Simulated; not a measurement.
# AlAs: single-point calculation

System: AlAs (slab, 16 atoms in the cell).
Method: DFT PBE, scalar-relativistic, plane waves, PAW, no spin polarisation.

The structure derives from a Materials Project entry. It belongs to a series of runs on one base structure; here: clean surface. Figures and captions count atoms from 1; the log counts them from 0 in places.

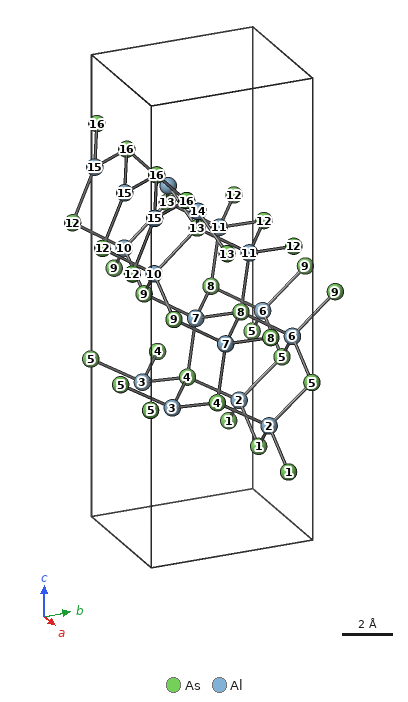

**Figure 1.** The input geometry (ball-and-stick view of the 2 × 1 repeat of the cell, with the vacuum cut short, seen slightly off an axis; bonded neighbours outside the cell are drawn too; atoms are numbered from 1 in the order of the input). Near neighbours in the crystal (not all of them lie inside the picture): As has 2 Al at 2.45 Å; Al has 4 As at 2.44 to 2.53 Å; Al has 3 As at 2.42 to 2.46 Å; As has 4 Al at 2.43 to 2.53 Å; As has 3 Al at 2.42 to 2.45 Å.

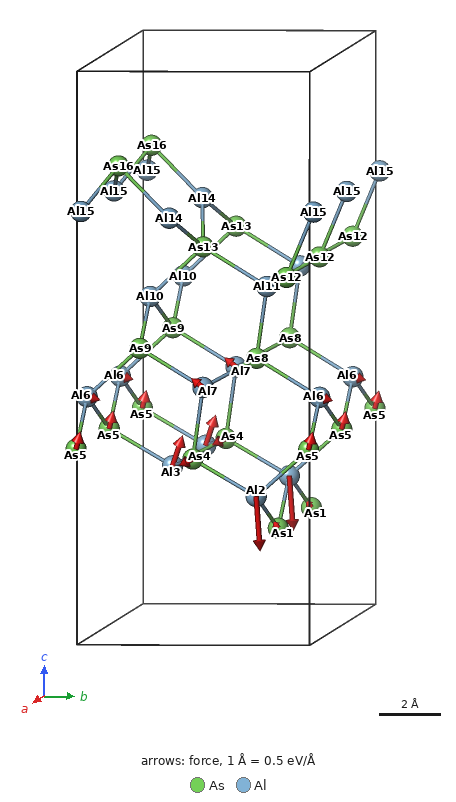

**Figure 2.** Forces on the atoms as red arrows (ball-and-stick view of the 2 × 1 repeat of the cell, with the vacuum cut short, seen slightly off an axis; atoms are numbered from 1 in the order of the input); the smallest are left out. The largest act on Al2 (0.93 eV/Å); Al3 (0.55 eV/Å); As5 (0.32 eV/Å). The geometry is not a stationary point of this energy.

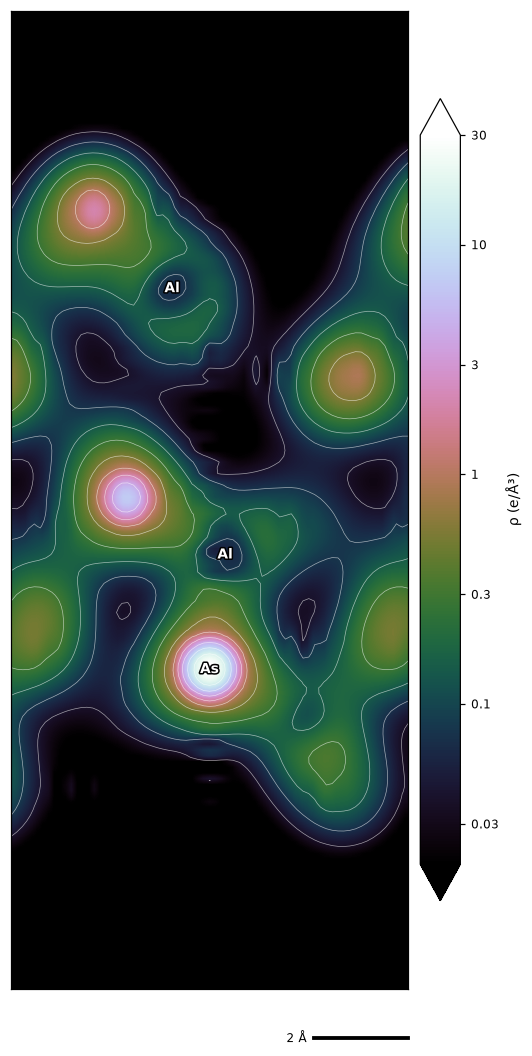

**Figure 3.** Valence pseudo-density on the (11̄0) plane of the calculation cell, a cut from vacuum to vacuum. Atoms in the plane: As and Al. Al–As (2.45 Å): the density is about 0.48 e/Å³ at the midpoint. The density dies away to nearly zero in the vacuum. In a PAW calculation such maps are meaningful between the atoms, not at the nuclei.

These pictures come from the run below.

The input:
```yaml
crystal:
  lattice:
    - [4.00239405, 0.0, 0.0]
    - [-2.00119703, 7.43517903, 0.0]
    - [0.0, 0.0, 31.7548371684]
  atoms:
    - { symbol: As, position: [0.3893467055, 0.77869341, 0.3149126524] }
    - { symbol: Al, position: [0.8765080905, 0.7530161801, 0.3592080079] }
    - { symbol: Al, position: [0.1446188552, 0.28923771, 0.3753025668] }
    - { symbol: As, position: [0.7299005453, 0.4598010901, 0.3953854094] }
    - { symbol: As, position: [0.9980113107, 0.9960226201, 0.4114799589] }
    - { symbol: Al, position: [0.4851726906, 0.97034538, 0.4557753238] }
    - { symbol: Al, position: [0.7532834554, 0.5065669101, 0.4718698733] }
    - { symbol: As, position: [0.3390991264, 0.6781619786, 0.4937068149] }
    - { symbol: As, position: [0.6067174268, 0.2138280441, 0.5098533429] }
    - { symbol: Al, position: [0.0926131973, 0.1856618764, 0.5535523288] }
    - { symbol: Al, position: [0.3627660502, 0.7258574425, 0.5703862767] }
    - { symbol: As, position: [0.9465209769, 0.8931816893, 0.5927917143] }
    - { symbol: As, position: [0.2142871988, 0.4303769292, 0.6089985445] }
    - { symbol: Al, position: [0.6745006126, 0.3506333327, 0.6492762986] }
    - { symbol: Al, position: [1.0092692693, 1.0185426402, 0.663523921] }
    - { symbol: As, position: [0.5577377659, 0.1154197746, 0.7020677801] }
basis:
  ecutwfc: 420.0
  fft_grid_basis: typed
kpoints:
  mp_grid: { grid: [15, 8, 1] }
hamiltonian:
  xc: pbe
  pseudopotentials: { kind: paw }
scf:
  occupations: { method: gaussian, width: 0.05 }
output:
  forces: true
  eigenvalues: true
  band_densities:
    - { e_range: [-2.0, -1.0] }
    - { e_range: [-1.0, -0.5] }
    - { e_range: [-0.5, -0.25] }
    - { e_range: [-0.25, 0.0] }
    - { e_range: [0.0, 0.25] }
    - { e_range: [0.25, 0.5] }
    - { e_range: [0.5, 1.0] }
    - { e_range: [1.0, 1.5] }
  band_residual_tolerance: 1.0e-05
  write_potential: true
  elf: true
  write_density: true
  volumetric_format: npy
efield:
  axis: 3
  dipole_correction: true
  ramp_width: 0.04
checkpoint:
  read: start.run
  write: ck
  compress: false
  write_wavefunctions: false
  write_every: 100000
```

Command:
```bash
dft run input.yaml --threads 2 --pin off --max-ram 4423MiB --backend cpu --events-out ev --progress --plain --runs-dir out
```

Output:
```
Engine: dft, x86_64-unknown-linux-gnu
Pseudopotentials: kind: paw
Pseudopotential: As, paw, valence charge 15, recommended cutoff 420 eV (normal), As.paw
Pseudopotential: Al, paw, valence charge 3, recommended cutoff 420 eV (normal), Al.paw
Functional definition: PBE
  parameter kappa = 0.804
  parameter beta = 0.06672455060314922
  exchange = pbe_x(kappa = kappa, mu = beta*pi^2/3)
  correlation = pbe_c(beta = beta)
Crystal: 16 atoms, lattice volume = 944.977 Å³
Basis set: ecut = 420 eV, 18429 PW (Γ), exchange–correlation on 54×108×432 points (8 copies of the dense FFT grid, shifted against one another)
Bands: 88, of which v1, the nominal top of the filled ones, is band 72 counted from 1 (71 counted from 0)
Symmetry: 1 space group operations
Space group: P1 (ITA 1), of the structure as read, at distance tolerance 9.8e-5 Å
k-points: 61 of 120 (time reversal used)
Non-local potential: As, projectors of the file, l = 0: 2, l = 1: 2, l = 2: 3, l = 3: 1
Non-local potential: Al, projectors of the file, l = 0: 2, l = 1: 2, l = 2: 1
PAW form: soft (Blöchl's): semilocal exchange-correlation on the pseudo side does not see the compensation charge
PAW one-centre angular grid: As, 590 points (default); XC on 64 Gauss nodes
PAW one-centre angular grid: Al, 110 points (default); XC on 64 Gauss nodes
Initial density: read from a saved state, or passed on in memory by an earlier SCF of this step, an earlier step, the calling program or the single point that the run made first
Stability of the state it starts from, as read at its close in the unpolarized treatment: not read negative (Ritz values of 1 − χ₀K, real part plus size of imaginary part, from 1.0 to 1.1, by its mixing steps under no symmetry)
Initial wavefunctions: pseudopotential atomic-orbital guess
Functional: x = pbe(κ = 0.804, μ = 0.2195149727645171), c = pbe(β = 0.06672455060314922)
iter 1 solved again at ethr=9.14e-6 eV; its pass at ethr=3.10e-3 eV (dr2=1.32e-2 eV) is discarded
SCF iter   1: F=—  HF=-43151.580160 eV  |F-HF|=—  |Δ(HF+E_count)|=         —  Δρ=1.63e-4  dr2=4.01e-3  ethr=9.14e-6  p=0.299 e·Å  D=5.73e-2 V/Å  ΔV_dip=-1.82 eV  dr2_dipole=2.07e-3  V_vac-E_F(+/−)=3.79/5.61 eV  ⟨swp⟩=4.8  Hψ=36850  notcnv=0
efield: sawtooth ramp at fractional position 0.9800 (handed on by an earlier solve), width 0.0400; the density the first Hamiltonian is built on has a dipole p = 0.299 e·Å; the dipole correction subtracts the counter field D = 5.73e-2 V/Å, which shifts the + side's vacuum level by -1.82 eV against the − side's; the planar-averaged density in the ramp window peaks in size at 4.8e-8 e/Å³
preconditioner: auto → LDOS  [metal: Δε(μ)=0.014 eV  Ē_g=7.691 eV  σ=0.050 eV  W_gap=0.16  n_scr=124 (ndim 8)  ℏωp=9.7 eV  f_vac=0.560  D(μ)=7.22/eV (n_scr^D=28)  β→1.0]
SCF iter   2: F=—  HF=-43151.580076 eV  |F-HF|=—  |Δ(HF+E_count)|=   8.41e-5  Δρ=4.25e-5  dr2=3.16e-4  ethr=2.78e-6  p=0.301 e·Å  D=5.76e-2 V/Å  ΔV_dip=-1.83 eV  dr2_dipole=1.54e-4  V_vac-E_F(+/−)=3.78/5.61 eV  ⟨swp⟩=1.0  Hψ=5368  notcnv=0
SCF iter   3: F=—  HF=-43151.580077 eV  |F-HF|=—  |Δ(HF+E_count)|=   6.94e-7  Δρ=2.06e-5  dr2=4.19e-5  ethr=2.20e-7  p=0.300 e·Å  D=5.75e-2 V/Å  ΔV_dip=-1.83 eV  dr2_dipole=1.77e-5  V_vac-E_F(+/−)=3.78/5.61 eV  ⟨swp⟩=1.0  Hψ=5368  notcnv=0
SCF iter   4: F=—  HF=-43151.580039 eV  |F-HF|=—  |Δ(HF+E_count)|=   3.79e-5  Δρ=7.97e-6  dr2=2.94e-6  ethr=2.91e-8  p=0.300 e·Å  D=5.75e-2 V/Å  ΔV_dip=-1.83 eV  dr2_dipole=7.38e-7  V_vac-E_F(+/−)=3.78/5.61 eV  ⟨swp⟩=1.8  Hψ=5491  notcnv=0
SCF iter   5: F=—  HF=-43151.580039 eV  |F-HF|=—  |Δ(HF+E_count)|=   2.84e-9  Δρ=2.96e-6  dr2=3.13e-7  ethr=2.04e-9  p=0.300 e·Å  D=5.75e-2 V/Å  ΔV_dip=-1.83 eV  dr2_dipole=2.17e-8  V_vac-E_F(+/−)=3.78/5.61 eV  ⟨swp⟩=2.0  Hψ=9460  notcnv=0
SCF iter   6: F=-43151.580039 eV  HF=-43151.580039 eV  |F-HF|=1.91e-8  |Δ(HF+E_count)|=   2.81e-8  Δρ=1.46e-6  dr2=6.90e-8  ethr=6.94e-11  p=0.300 e·Å  D=5.75e-2 V/Å  ΔV_dip=-1.83 eV  dr2_dipole=1.86e-10  V_vac-E_F(+/−)=3.78/5.61 eV  ⟨swp⟩=24.7  Hψ=48579  notcnv=0
SCF 1 converged in 6 iterations: F = -43151.580039 eV  dr2 = 6.90e-8
  greatest PAW one-centre occupation: 0.999 electrons in one spin orbital (limit 2), on the As atom at site 0 (counted from 0), in its partial waves of l = 2
WARN: The output density's exchange-correlation potential varies sharply where the density is thin. Do not read a vacuum level from v_tot or v_xc, or from such a field of the output density. On a cell that repeats whose density bears no net charge and no dipole along the vacuum's axis use v_es (v_loc + v_h of the components); under efield.dipole_correction with no amplitude use v_es + v_field, which holds any external_charges[].barrier, or the levels of the report's work_function block, which leave it out; under a non-zero efield.amplitude the vacuum is tilted and has no level; on a cell that repeats and bears such a dipole with no correction it is tilted too, and efield.dipole_correction with no amplitude gives each side of its ramp a level where efield: is served; in a cell that repeats whose density bears a net charge (total_charge, or a fill off its count) it is curved and has none; of a slab under crystal.periodic whose density bears no net charge use v_es, which has a level on each side, short of where the two are joined; of another it falls or rises all the way out and has none; of a slab beside external_charges read slab_vacuum_level instead, which it has where they leave it neutral. The grid or the basis barely resolves most such structure, and the values can differ between equally converged runs; as a rule a tighter scf.convergence.dr2_threshold does not remove it. Where the density itself ripples (under the LDA too) a higher basis.ecutwfc lessens it. The files hold the spikes' plane waves up to the density's cutoff. Files: v_tot_of_output_density and the like, and their columns of v_z.tsv (output.write_potential); v_xc_of_output_density and the like, and their columns of v_comp_z.tsv (output.write_potential_components). Measured: with its Gaussian average of σ = 0.25 Å subtracted twice, the exchange-correlation potential is over 0.1 eV at 23 of the grid points where the equally averaged density (valence and model cores) is under 1e-3 e/Å³, and 0.165 eV at the most among them, at an averaged density of 1.0e-3 e/Å³. The input density's (outcome.potential() and, of a run that writes arrays, v_tot and v_xc) is over 0.1 eV, so measured, at 23 points of its own thin density, 0.164 eV at the most. See output.write_potential in the manual, Limitations
SCF converged after 6 iterations
Free energy (F): -43151.580039 eV
Harris-Foulkes:  -43151.580039 eV  (|F-HF|=1.91e-8)
Internal energy: -43151.570950 eV  (E = F + TS)
E sigma→0 (E₀):  -43151.575495 eV
Entropy (-TS):   -0.009089 eV (-0.568 meV/atom)
Fermi energy:    0.005581 eV
Dipole field:    D = 0.057543 V/Å  (p = 0.300506 e·Å, saw-weighted, corrected)
Work function:   Φ+ = 3.7845 eV   Φ− = 5.6118 eV
Levels:          The Fermi level and band energies are counted from a zero that moves with the ramp; work functions are not
--- Per-component energies (eV) ---
  E_band       = -3184.019675
  E_kinetic    = 1000.352531
  E_local      = -134904.572996  (includes V_loc(G=0)·N_el)
  E_nonlocal   = -5280.385402
  E_hartree    = 67517.074687
  E_xc         = -945.050441
  E_vxc        = -856.749915  (∫ρ·V_xc dr)
  E_paw        = -18421.800131  (= ΣΔE_a)
  E_vpaw       = 1824.502706  (= ΣTr[D̂ρ^β])
  E_aug_tail   = 0.000049  (compensation charges beyond the density's cutoff)
  E_efield     = 0.008646  (sawtooth field / dipole correction)
  E_vefield    = -1.325071  (∫n·V_field dr)
  E_ewald      = 47882.802108
  E_smearing   = -0.009089  (= −TS)
  E_closure    = -0.000000  (closes the sum)
  Σ components = -43151.580039   (vs F -43151.580039, Δ=0.00e0)
--- Forces (eV/Å), atoms counted from 1 ---
  atom   1  As    -0.00004363    -0.08861588     0.11361273
  atom   2  Al    -0.00008724     0.06893624    -0.92843368
  atom   3  Al     0.00011114     0.17514650     0.52522315
  atom   4  As    -0.00019840    -0.24228057    -0.12443114
  atom   5  As    -0.00006827     0.07167781     0.30900297
  atom   6  Al    -0.00050442     0.22944307    -0.04656505
  atom   7  Al     0.00033030    -0.20625285     0.14601354
  atom   8  As    -0.00068226     0.00030586     0.00902670
  atom   9  As     0.00007157    -0.01161526    -0.00189827
  atom  10  Al    -0.00029478    -0.00491804     0.00810683
  atom  11  Al     0.00199183     0.00283346    -0.00464818
  atom  12  As    -0.00317199     0.01058172    -0.00512318
  atom  13  As     0.00589589    -0.00627021     0.00879532
  atom  14  Al    -0.00059238     0.00736630    -0.01319871
  atom  15  Al    -0.00042747     0.01149177    -0.00697735
  atom  16  As    -0.00232949    -0.01771577     0.01150395
  max |Σ_I F_I| component: 1.14e-4 eV/Å
--- Band table (eV; the first three rows and the last of 61) ---
  k-point 0: bands = ["-36.0943", "-36.0894", "-36.0843", "-36.0767", "-36.0740", "-35.9121", "-35.9020", "-35.8998", "-35.8891", "-35.8823", "-35.8371", "-35.8225", "-35.8053", "-35.8040", "-35.7939", "-35.5644", "-35.5543", "-35.5528", "-35.5359", "-35.5357", "-35.5120", "-35.5065", "-35.4977", "-35.4892", "-35.4870", "-35.2786", "-35.2729", "-35.2499", "-35.2345", "-35.2294", "-35.1644", "-35.1641", "-35.1495", "-35.1350", "-35.1253", "-34.2073", "-34.1693", "-34.1606", "-34.0584", "-34.0508", "-12.9477", "-12.3562", "-11.8836", "-11.8089", "-11.5441", "-11.4106", "-11.0828", "-9.6105", "-6.8743", "-6.2335", "-6.1059", "-5.7107", "-5.2565", "-4.8168", "-3.9630", "-3.3827", "-3.2555", "-3.0296", "-2.7688", "-2.7352", "-2.5731", "-2.4414", "-2.3256", "-2.2311", "-2.0115", "-1.9491", "-1.7636", "-1.3252", "-1.2709", "-0.6632", "-0.1744", "-0.1141", "-0.0739", "0.1729", "0.5508", "0.8045", "1.2173", "1.3845", "1.7111", "1.8689", "2.2880", "2.3375", "2.4920", "2.7047", "2.9665", "3.1572", "3.1947", "3.3535"]
  k-point 1: bands = ["-36.0943", "-36.0894", "-36.0843", "-36.0767", "-36.0740", "-35.9121", "-35.9020", "-35.8998", "-35.8891", "-35.8823", "-35.8371", "-35.8225", "-35.8053", "-35.8040", "-35.7939", "-35.5644", "-35.5543", "-35.5528", "-35.5359", "-35.5357", "-35.5120", "-35.5065", "-35.4977", "-35.4892", "-35.4870", "-35.2786", "-35.2729", "-35.2499", "-35.2345", "-35.2294", "-35.1644", "-35.1641", "-35.1495", "-35.1350", "-35.1253", "-34.2073", "-34.1693", "-34.1606", "-34.0584", "-34.0508", "-12.9212", "-12.3356", "-11.9518", "-11.8003", "-11.5404", "-11.4408", "-11.0786", "-9.6024", "-6.8167", "-6.2512", "-5.9919", "-5.6233", "-5.2842", "-4.8197", "-4.0081", "-3.5124", "-3.1429", "-3.0987", "-2.8402", "-2.6985", "-2.6175", "-2.4662", "-2.3673", "-2.2011", "-2.0624", "-1.9845", "-1.7647", "-1.5741", "-1.2797", "-0.5756", "-0.2512", "-0.1241", "0.0502", "0.2853", "0.5649", "0.8388", "1.1464", "1.5047", "1.7264", "1.9178", "2.3462", "2.4844", "2.5770", "2.7356", "3.0155", "3.1616", "3.1813", "3.2658"]
  k-point 2: bands = ["-36.0943", "-36.0894", "-36.0843", "-36.0767", "-36.0740", "-35.9121", "-35.9020", "-35.8998", "-35.8891", "-35.8823", "-35.8371", "-35.8225", "-35.8053", "-35.8040", "-35.7939", "-35.5644", "-35.5543", "-35.5528", "-35.5359", "-35.5357", "-35.5120", "-35.5065", "-35.4977", "-35.4892", "-35.4870", "-35.2786", "-35.2729", "-35.2499", "-35.2345", "-35.2294", "-35.1644", "-35.1641", "-35.1495", "-35.1350", "-35.1253", "-34.2073", "-34.1693", "-34.1606", "-34.0584", "-34.0508", "-12.8439", "-12.2876", "-12.0939", "-11.7967", "-11.5894", "-11.4585", "-11.0824", "-9.5835", "-6.6743", "-6.1902", "-5.7858", "-5.4784", "-5.2580", "-4.7899", "-4.1227", "-3.8081", "-3.1994", "-3.1677", "-2.9616", "-2.7138", "-2.6617", "-2.4861", "-2.4165", "-2.3049", "-2.1771", "-1.9125", "-1.9032", "-1.7595", "-1.3093", "-0.4498", "-0.2880", "-0.1487", "0.1919", "0.4697", "0.5613", "0.9333", "1.1815", "1.5042", "1.9077", "2.0615", "2.2827", "2.4254", "2.7680", "2.8621", "2.9736", "3.1661", "3.2470", "3.4932"]
  k-point 60: bands = ["-36.0947", "-36.0880", "-36.0843", "-36.0766", "-36.0743", "-35.9120", "-35.9024", "-35.8998", "-35.8878", "-35.8826", "-35.8362", "-35.8228", "-35.8053", "-35.8044", "-35.7932", "-35.5640", "-35.5546", "-35.5527", "-35.5363", "-35.5348", "-35.5125", "-35.5052", "-35.4976", "-35.4890", "-35.4873", "-35.2779", "-35.2733", "-35.2498", "-35.2337", "-35.2297", "-35.1648", "-35.1635", "-35.1494", "-35.1341", "-35.1257", "-34.2069", "-34.1696", "-34.1605", "-34.0588", "-34.0497", "-11.9549", "-11.5240", "-11.4442", "-11.3275", "-11.1436", "-11.0274", "-10.7648", "-9.0149", "-6.7894", "-6.5469", "-6.4688", "-6.1916", "-6.0933", "-5.8081", "-5.6052", "-4.7789", "-4.4611", "-4.2514", "-3.8747", "-3.6738", "-3.5429", "-3.2548", "-3.1508", "-2.9198", "-2.8507", "-2.7753", "-2.5212", "-2.4027", "-2.1496", "-1.9928", "-0.6090", "-0.0328", "0.0460", "0.3953", "0.4795", "0.8313", "1.3095", "1.7063", "1.8987", "2.0729", "2.2755", "2.6594", "2.7929", "2.9024", "3.1252", "3.4037", "3.5778", "3.7653"]
--- Band densities, each state counted as filled ---
  window                                       electrons  max residual (eV)  cut levels
  e_range: [-2, -1]                             3.516667             2.3e-9           0
  e_range: [-1, -0.5]                           1.150000             3.2e-9           0
  e_range: [-0.5, -0.25]                        1.500000             3.4e-9           0
  e_range: [-0.25, 0]                           2.066667             5.7e-9           0
  e_range: [0, 0.25]                            1.383333             3.2e-6           0
  e_range: [0.25, 0.5]                          1.500000             3.5e-6           0
  e_range: [0.5, 1]                             2.850000             3.5e-6           0
  e_range: [1, 1.5]                             3.350000             3.5e-6           0
```

File band_densities.tsv:
```
# window	n_electrons	max_residual_ev	n_cut_levels
# fermi_ev = 0.005581
# range_zeros_ev = 0.005581
# range_zeros_ev: from where a range's energies are measured, in spin up and in spin down where the run solves two channels
e_range_-2_-1	3.516667	2.339e-9	0
e_range_-1_-0.5	1.150000	3.158e-9	0
e_range_-0.5_-0.25	1.500000	3.436e-9	0
e_range_-0.25_0	2.066667	5.692e-9	0
e_range_0_0.25	1.383333	3.248e-6	0
e_range_0.25_0.5	1.500000	3.468e-6	0
e_range_0.5_1	2.850000	3.484e-6	0
e_range_1_1.5	3.350000	3.473e-6	0
```

Key numbers:

| quantity | value |
| --- | --- |
| outcome | converged |
| electrons treated | 144 |
| free energy | −43151.5800 eV |
| work function, top face | 3.78 eV |
| work function, bottom face | 5.61 eV |
| Fermi energy | 0.006 eV |
| gap on the k-point mesh | none (metallic) |
| work function (upper face) | 3.78 eV |
| largest force (length of the vector) | 0.931 eV/Å |
| hardware | 2 threads of Intel Xeon (Sapphire Rapids), 32 GiB of memory available, shared host |
| wall time | 5.2 min (CPU time 10 min) |
| peak memory | 3.4 GiB |

The program warns: the exchange-correlation potential is rough where the density is thin.
